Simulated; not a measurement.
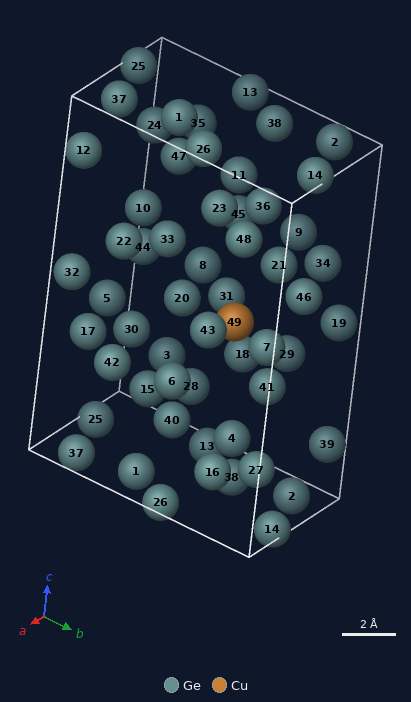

*The input geometry (spheres-only view of the cell of the calculation, seen slightly off an axis; atoms are numbered from 1 in the order of the input). An atom can appear more than once, as a periodic image.*

CuGe$_{48}$: geometry relaxation (part 1 of 3)

System: CuGe$_{48}$ (defect cell, 49 atoms in the cell).
Method: DFT PBE, scalar-relativistic, plane waves, PAW, spin-polarised.

The structure derives from a Materials Project entry. Figures and captions count atoms from 1; the log counts them from 0 in places.

## Input file
```yaml
crystal:
  lattice:
    - [-5.996379, 3.462011, 6.599378]
    - [5.996379, -3.462011, 6.599378]
    - [5.996379, 10.386033, -6.599378]
  atoms:
    - { symbol: Ge, position: [0.698117, 0.364784, 0.0] }
    - { symbol: Ge, position: [0.198117, 0.864784, 0.0] }
    - { symbol: Ge, position: [0.03145, 0.198117, 0.166667] }
    - { symbol: Ge, position: [0.53145, 0.698117, 0.166667] }
    - { symbol: Ge, position: [0.364784, 0.031451, 0.333333] }
    - { symbol: Ge, position: [0.864784, 0.531451, 0.333333] }
    - { symbol: Ge, position: [0.6999412143, 0.8601195029, 0.5009229925], spin: 0.5 }
    - { symbol: Ge, position: [0.198117, 0.364784, 0.5] }
    - { symbol: Ge, position: [0.03145, 0.698117, 0.666667] }
    - { symbol: Ge, position: [0.53145, 0.198117, 0.666667] }
    - { symbol: Ge, position: [0.364784, 0.531451, 0.833333] }
    - { symbol: Ge, position: [0.864784, 0.031451, 0.833333] }
    - { symbol: Ge, position: [0.114784, 0.448117, 0.0] }
    - { symbol: Ge, position: [0.614784, 0.948117, 0.0] }
    - { symbol: Ge, position: [0.448117, 0.28145, 0.166667] }
    - { symbol: Ge, position: [0.948117, 0.78145, 0.166667] }
    - { symbol: Ge, position: [0.781451, 0.114784, 0.333333] }
    - { symbol: Ge, position: [0.2819756044, 0.6107786017, 0.3372698768] }
    - { symbol: Ge, position: [0.114784, 0.948117, 0.5] }
    - { symbol: Ge, position: [0.6134132557, 0.4413977042, 0.4991891805], spin: 0.5 }
    - { symbol: Ge, position: [0.4489645537, 0.7803858072, 0.6679807244] }
    - { symbol: Ge, position: [0.948117, 0.28145, 0.666667] }
    - { symbol: Ge, position: [0.781451, 0.614784, 0.833333] }
    - { symbol: Ge, position: [0.281451, 0.114784, 0.833333] }
    - { symbol: Ge, position: [0.385216, 0.051883, 0.0] }
    - { symbol: Ge, position: [0.885216, 0.551883, 0.0] }
    - { symbol: Ge, position: [0.718549, 0.885216, 0.166667] }
    - { symbol: Ge, position: [0.218549, 0.385216, 0.166667] }
    - { symbol: Ge, position: [0.051883, 0.71855, 0.333333] }
    - { symbol: Ge, position: [0.551883, 0.21855, 0.333333] }
    - { symbol: Ge, position: [0.3857988663, 0.5493879079, 0.5002627571], spin: 0.5 }
    - { symbol: Ge, position: [0.885216, 0.051883, 0.5] }
    - { symbol: Ge, position: [0.718549, 0.385216, 0.666667] }
    - { symbol: Ge, position: [0.218549, 0.885216, 0.666667] }
    - { symbol: Ge, position: [0.051883, 0.21855, 0.833333] }
    - { symbol: Ge, position: [0.551883, 0.71855, 0.833333] }
    - { symbol: Ge, position: [0.801883, 0.135216, 0.0] }
    - { symbol: Ge, position: [0.301883, 0.635216, 0.0] }
    - { symbol: Ge, position: [0.135216, 0.968549, 0.166667] }
    - { symbol: Ge, position: [0.635216, 0.468549, 0.166667] }
    - { symbol: Ge, position: [0.4710285732, 0.8013181779, 0.3345460078] }
    - { symbol: Ge, position: [0.96855, 0.301883, 0.333333] }
    - { symbol: Ge, position: [0.8039429305, 0.6375472893, 0.4994345744], spin: 0.5 }
    - { symbol: Ge, position: [0.301883, 0.135216, 0.5] }
    - { symbol: Ge, position: [0.135216, 0.468549, 0.666667] }
    - { symbol: Ge, position: [0.6388381092, 0.970995524, 0.6682143636] }
    - { symbol: Ge, position: [0.46855, 0.301883, 0.833333] }
    - { symbol: Ge, position: [0.96855, 0.801883, 0.833333] }
    - { symbol: Cu, position: [0.5800936703, 0.6660757773, 0.4942347818], spin: 0.5 }
magnetization:
  spin_polarized: true
basis:
  ecutwfc: 420
  fft_grid_basis: typed
kpoints:
  mp_grid: { grid: [2, 2, 2] }
hamiltonian:
  xc: pbe
  pseudopotentials: { kind: paw }
scf:
  occupations: { method: gaussian, width: 0.05 }
output:
  forces: true
  stress: false
  eigenvalues: false
  bader: false
  write_density: false
  volumetric_format: npy
  populations: true
relax:
  adjacent_minimum: "off"
  max_steps: 30
  f_tol: 0.05
```

Machine: 8 threads of AMD EPYC (Zen 3), 32 GiB of memory available, shared host.

Run as:
```bash
dft run input.yaml --threads 8 --pin off --max-ram 16384MiB --backend cpu --events-out ev --progress --plain --runs-dir out
```

## Output
```
settings of this run that can trade accuracy for cost: output.eigenvalues: false. Do not mix this run's numbers with those of runs without the same settings; the input reference describes each key
Engine: dft, x86_64-unknown-linux-gnu
Pseudopotentials: kind: paw
Pseudopotential: Ge, paw, valence charge 14, recommended cutoff 420 eV (normal), Ge.paw
Pseudopotential: Cu, paw, valence charge 19, recommended cutoff 420 eV (normal), Cu.paw
Functional definition: PBE
  parameter kappa = 0.804
  parameter beta = 0.06672455060314922
  exchange = pbe_x(kappa = kappa, mu = beta*pi^2/3)
  correlation = pbe_c(beta = beta)
Crystal: 49 atoms, lattice volume = 1096.000 Å³
Basis set: ecut = 420 eV, 21365 PW (Γ), exchange–correlation on 128×128×192 points (8 copies of the dense FFT grid, shifted against one another)
Bands: 417, of which v1, the nominal top of the filled ones, is band 346 counted from 1 (345 counted from 0)
Symmetry: 1 space group operations
Space group: P1 (ITA 1), of the structure as read, at distance tolerance 1.0e-4 Å
Magnetic group: BNS 1.1 (UNI 1), of the structure as read, at distance tolerance 1.0e-4 Å
k-points: 8
Non-local potential: Ge, projectors of the file, l = 0: 2, l = 1: 2, l = 2: 3, l = 3: 1
Non-local potential: Cu, projectors of the file, l = 0: 3, l = 1: 2, l = 2: 3, l = 3: 1
PAW form: soft (Blöchl's): semilocal exchange-correlation on the pseudo side does not see the compensation charge
PAW one-centre angular grid: Ge, 590 points (default); XC on 64 Gauss nodes
PAW one-centre angular grid: Cu, 590 points (default); XC on 64 Gauss nodes
Initial density: superposition of atomic densities (chi_scale 0.1, normalization cell)
Starting moments: Σ|m| = 2.5 μB on 5 of 49 sites
Initial wavefunctions: pseudopotential atomic-orbital guess
Functional: x = pbe(κ = 0.804, μ = 0.2195149727645171), c = pbe(β = 0.06672455060314922)
SCF iter   1: F=—  HF=-212782.026178 eV  |F-HF|=—  |Δ(HF+E_count)|=         —  Δρ=3.30e-2 (↑3.30e-2 ↓2.65e-2)  dr2=2.38e1  dr2_m=2.28e0  M=0.075 μB ∫|m|=0.308 μB  β_m=0.30  ethr=3.10e-3  ⟨swp⟩=6.0  Hψ=22499  notcnv=0  defer=1
preconditioner: auto → Kerker (q_TF=auto, 2.526 Å⁻¹)  [metal: Δε(μ)=0.008 eV  Ē_g=22.184 eV  σ=0.050 eV  W_gap=0.09  n_scr=300 (ndim 8)  ℏωp=29.3 eV  f_vac=0.009  D(μ)=5.44/eV (n_scr^D=12)]
spin=Collinear: Kerker preconditioning applied to the charge; magnetization (m = ρ↑ − ρ↓) channel mixes plain (no charge-response kernel on spin).
SCF iter   2: F=—  HF=-212780.886123 eV  |F-HF|=—  |Δ(HF+E_count)|=    1.14e0  Δρ=1.99e-2 (↑1.66e-2 ↓1.99e-2)  dr2=8.02e0  dr2_m=1.24e0  M=0.029 μB ∫|m|=0.173 μB  β_m=0.30  ethr=3.10e-3  ⟨swp⟩=2.0  Hψ=13321  notcnv=0  defer=977
preconditioner: auto → Resta (q_TF=auto, 2.526 Å⁻¹)  ε∞=2.7  [insulator: Δε(μ)=0.064 eV  Ē_g=22.284 eV  σ=0.050 eV  W_gap=0.63  n_scr=300 (ndim 8)  ℏωp=29.3 eV  f_vac=0.010  D(μ)=3.54/eV (n_scr^D=10)  ε∞_Penn≈2.7]
spin=Collinear: Resta preconditioning applied to the charge; magnetization (m = ρ↑ − ρ↓) channel mixes plain (no charge-response kernel on spin).
SCF iter   3: F=—  HF=-212780.179956 eV  |F-HF|=—  |Δ(HF+E_count)|=   7.06e-1  Δρ=1.43e-2 (↑1.43e-2 ↓1.28e-2)  dr2=5.10e0  dr2_m=6.15e-1  M=0.025 μB ∫|m|=0.142 μB  β_m=0.30  ethr=1.16e-3  ⟨swp⟩=2.1  Hψ=12677  notcnv=0  defer=1018
SCF iter   4: F=—  HF=-212779.445706 eV  |F-HF|=—  |Δ(HF+E_count)|=   7.34e-1  Δρ=5.96e-3 (↑5.96e-3 ↓5.72e-3)  dr2=1.73e-1  dr2_m=3.14e-1  M=0.016 μB ∫|m|=0.106 μB  β_m=0.30  ethr=7.38e-4  ⟨swp⟩=2.0  Hψ=8246  notcnv=0  defer=1030
SCF iter   5: F=—  HF=-212779.504212 eV  |F-HF|=—  |Δ(HF+E_count)|=   5.85e-2  Δρ=5.19e-3 (↑3.65e-3 ↓5.19e-3)  dr2=1.26e-1  dr2_m=1.60e-1  M=0.009 μB ∫|m|=0.080 μB  β_m=0.30  ethr=2.51e-5  ⟨swp⟩=2.0  Hψ=12021  notcnv=0  defer=1036
SCF iter   6: F=—  HF=-212779.579473 eV  |F-HF|=—  |Δ(HF+E_count)|=   7.53e-2  Δρ=3.55e-3 (↑2.55e-3 ↓3.55e-3)  dr2=5.82e-2  dr2_m=8.14e-2  M=0.006 μB ∫|m|=0.061 μB  β_m=0.30  ethr=1.82e-5  ⟨swp⟩=2.1  Hψ=12551  notcnv=0  defer=1031
SCF iter   7: F=—  HF=-212779.590430 eV  |F-HF|=—  |Δ(HF+E_count)|=   1.10e-2  Δρ=2.07e-3 (↑2.07e-3 ↓2.01e-3)  dr2=2.12e-3  dr2_m=4.13e-2  M=0.004 μB ∫|m|=0.047 μB  β_m=0.30  ethr=8.42e-6  ⟨swp⟩=2.0  Hψ=11250  notcnv=0  defer=1031
SCF iter   8: F=—  HF=-212779.594378 eV  |F-HF|=—  |Δ(HF+E_count)|=   3.95e-3  Δρ=1.53e-3 (↑1.53e-3 ↓1.39e-3)  dr2=5.57e-4  dr2_m=2.11e-2  M=0.003 μB ∫|m|=0.036 μB  β_m=0.30  ethr=3.06e-7  ⟨swp⟩=2.0  Hψ=11810  notcnv=0  defer=1031
Mixer restart at iter 8: flushing history
spin-set hold released at iteration 8 (site moments contracting): the magnetisation degrees of freedom join the quasi-Newton model from the next iteration; the mixer history was flushed
SCF iter   9: F=—  HF=-212779.596172 eV  |F-HF|=—  |Δ(HF+E_count)|=   1.79e-3  Δρ=1.11e-3 (↑1.11e-3 ↓9.79e-4)  dr2=3.87e-4  dr2_m=1.08e-2  M=0.002 μB ∫|m|=0.028 μB  β_m=0.65  ethr=8.06e-8  ⟨swp⟩=2.0  Hψ=11169  notcnv=0  defer=1031
SCF iter  10: F=—  HF=-212779.598327 eV  |F-HF|=—  |Δ(HF+E_count)|=   2.15e-3  Δρ=7.36e-5 (↑2.98e-5 ↓7.36e-5)  dr2=5.28e-5  dr2_m=1.54e-5  M=-0.000 μB ∫|m|=0.004 μB  β_m=0.68  ethr=5.60e-8  ⟨swp⟩=2.0  Hψ=11183  notcnv=0  defer=1031
SCF iter  11: F=—  HF=-212779.598381 eV  |F-HF|=—  |Δ(HF+E_count)|=   5.42e-5  Δρ=1.13e-4 (↑1.13e-4 ↓8.04e-5)  dr2=2.71e-4  dr2_m=3.56e-6  M=-0.000 μB ∫|m|=0.002 μB  β_m=0.68  ethr=7.64e-9  ⟨swp⟩=4.0  Hψ=18804  notcnv=0
SCF iter  12: F=—  HF=-212779.598334 eV  |F-HF|=—  |Δ(HF+E_count)|=   4.72e-5  Δρ=3.15e-5 (↑1.58e-5 ↓3.15e-5)  dr2=2.57e-5  dr2_m=1.10e-6  M=-0.000 μB ∫|m|=0.001 μB  β_m=0.65  ethr=7.64e-9  ⟨swp⟩=2.0  Hψ=19372  notcnv=0
SCF iter  13: F=-212779.598333 eV  HF=-212779.598335 eV  |F-HF|=1.79e-6  |Δ(HF+E_count)|=   1.22e-6  Δρ=1.48e-5 (↑7.13e-6 ↓1.48e-5)  dr2=4.78e-6  dr2_m=2.39e-7  M=-0.000 μB ∫|m|=0.001 μB  ethr=3.71e-9  ⟨swp⟩=3.0  Hψ=12764  notcnv=0
WARN: the starting moments were not kept: the SCF closed with an absolute magnetisation of 7.8e-4 μB, where they sum to 2.5 μB in size (5 sites). That is at most 0.1 of that sum. Measured as dr2_m measures the in/out step, that magnetisation stands 2.9e-8 eV from none, at or under the dr2_threshold of 6.3e-5 eV: it is no larger than a step whose dr2_m would equal this threshold. The system may hold no moment; this SCF shows only that its start led to no more than that. To try another start: raise the starting moments (crystal.atoms[].spin, magnetization.per_species, magnetization.initial_magnetization, or on a non-collinear deck that types none of these the spinor_matrix: blocks that start its atoms; where the total moment is fixed, keep their sum and leave initial_magnetization as it is; typed ones take the place of any that the run laid by itself, positive ones on a crystal's lanthanoids without a Hubbard term where scf.initial_density.shell_occupations: [] is typed) or, if the notice of its spin-set hold's release reads "site moments contracting" or "site moments show no strong build", lengthen the hold (scf.mixing.spin_hold: { on: { confirm: 4 } }). Each may lead to a state that holds a moment. A second SCF, from the converged charge density, with the starting moments and any scf.initial_density.shell_occupations laid on it anew, would have followed, and was not run: the deck does not ask for one (magnetization.retry_lost_moments is false, the default). To let it run, set magnetization.retry_lost_moments: true and run the deck again, where that key's refused combinations let it; where memory then withholds it, that run's warning says so.
SCF 1 converged in 13 iterations: F = -212779.598333 eV  dr2 = 4.78e-6
  greatest PAW one-centre occupation: 1.000 electrons in one spin orbital (limit 2), on the Cu atom at site 48 (counted from 0), in its partial waves of l = 0
relax step   1: F+E_penalty+E_count = -212779.59833329 eV  Δ(F+E_penalty+E_count) = +0.000e0 eV  max|allowed force component| = 4.260e0 eV/Å  Δτ_max = 0.0000 Å  (13 SCF iters, dr2 threshold 6.25e-5 eV, accepted)
Initial density: handed on by an earlier stage of this run
Starting moments: Σ|m| = 2.5 μB on 5 of 49 sites; this step starts from the density that it was given
Initial wavefunctions: those handed on with the density
iter 1 solved again at ethr=1.76e-5 eV; its pass at ethr=3.10e-3 eV (dr2=1.22e-1 eV) is discarded
SCF iter   1: F=—  HF=-212780.504124 eV  |F-HF|=—  |Δ(HF+E_count)|=         —  Δρ=6.43e-3 (↑4.76e-3 ↓6.43e-3)  dr2=1.18e-1  dr2_m=2.69e-1  M=-0.002 μB ∫|m|=0.050 μB  β_m=0.30  ethr=1.76e-5  ⟨swp⟩=1.9  Hψ=21677  notcnv=0  defer=735
preconditioner: auto → Kerker (q_TF=auto, 2.526 Å⁻¹)  [metal: Δε(μ)=0.040 eV  Ē_g=22.267 eV  σ=0.050 eV  W_gap=0.41  n_scr=300 (ndim 8)  ℏωp=29.3 eV  f_vac=0.069  D(μ)=7.55/eV (n_scr^D=32)]
spin=Collinear: Kerker preconditioning applied to the charge; magnetization (m = ρ↑ − ρ↓) channel mixes plain (no charge-response kernel on spin).
SCF iter   2: F=—  HF=-212780.610489 eV  |F-HF|=—  |Δ(HF+E_count)|=   1.06e-1  Δρ=4.53e-3 (↑3.38e-3 ↓4.53e-3)  dr2=6.93e-2  dr2_m=1.33e-1  M=-0.002 μB ∫|m|=0.038 μB  β_m=0.65  ethr=1.70e-5  ⟨swp⟩=2.0  Hψ=6102  notcnv=0  defer=735
SCF iter   3: F=—  HF=-212780.732634 eV  |F-HF|=—  |Δ(HF+E_count)|=   1.22e-1  Δρ=1.82e-3 (↑1.79e-3 ↓1.82e-3)  dr2=8.21e-2  dr2_m=3.43e-4  M=-0.000 μB ∫|m|=0.007 μB  β_m=0.47  ethr=1.00e-5  ⟨swp⟩=2.0  Hψ=11290  notcnv=0  defer=735
SCF iter   4: F=—  HF=-212780.711558 eV  |F-HF|=—  |Δ(HF+E_count)|=   2.11e-2  Δρ=2.69e-4 (↑2.69e-4 ↓2.62e-4)  dr2=3.91e-3  dr2_m=1.11e-4  M=-0.000 μB ∫|m|=0.004 μB  β_m=0.69  ethr=1.00e-5  ⟨swp⟩=2.0  Hψ=12288  notcnv=0  defer=855
SCF iter   5: F=—  HF=-212780.711451 eV  |F-HF|=—  |Δ(HF+E_count)|=   1.07e-4  Δρ=8.80e-5 (↑8.80e-5 ↓8.77e-5)  dr2=6.40e-4  dr2_m=6.75e-6  M=-0.000 μB ∫|m|=0.001 μB  β_m=0.85  ethr=5.66e-7  ⟨swp⟩=1.5  Hψ=7337  notcnv=0  defer=974
SCF iter   6: F=-212780.711389 eV  HF=-212780.711457 eV  |F-HF|=6.78e-5  |Δ(HF+E_count)|=   6.26e-6  Δρ=3.47e-5 (↑3.47e-5 ↓3.40e-5)  dr2=7.98e-5  dr2_m=6.06e-8  M=-0.000 μB ∫|m|=0.000 μB  ethr=1.45e-8  ⟨swp⟩=2.0  Hψ=23294  notcnv=0
the starting moments were not kept: the SCF closed with an absolute magnetisation of 1.4e-4 μB, where they sum to 2.5 μB in size (5 sites). That is at most 0.1 of that sum. Measured as dr2_m measures the in/out step, that magnetisation stands 9.6e-10 eV from none, at or under the dr2_threshold of 1.0e-4 eV: it is no larger than a step whose dr2_m would equal this threshold.
SCF 2 converged in 6 iterations: F = -212780.711389 eV  dr2 = 7.98e-5
[... from here on the iterations of each SCF are left out, up to the last one ...]
```

Time and hardware: the run behind this (49 atoms in its input) took 8.7 min on 8 threads of AMD EPYC 7R13 (Zen 3). The machine was shared, and the program was a development build.
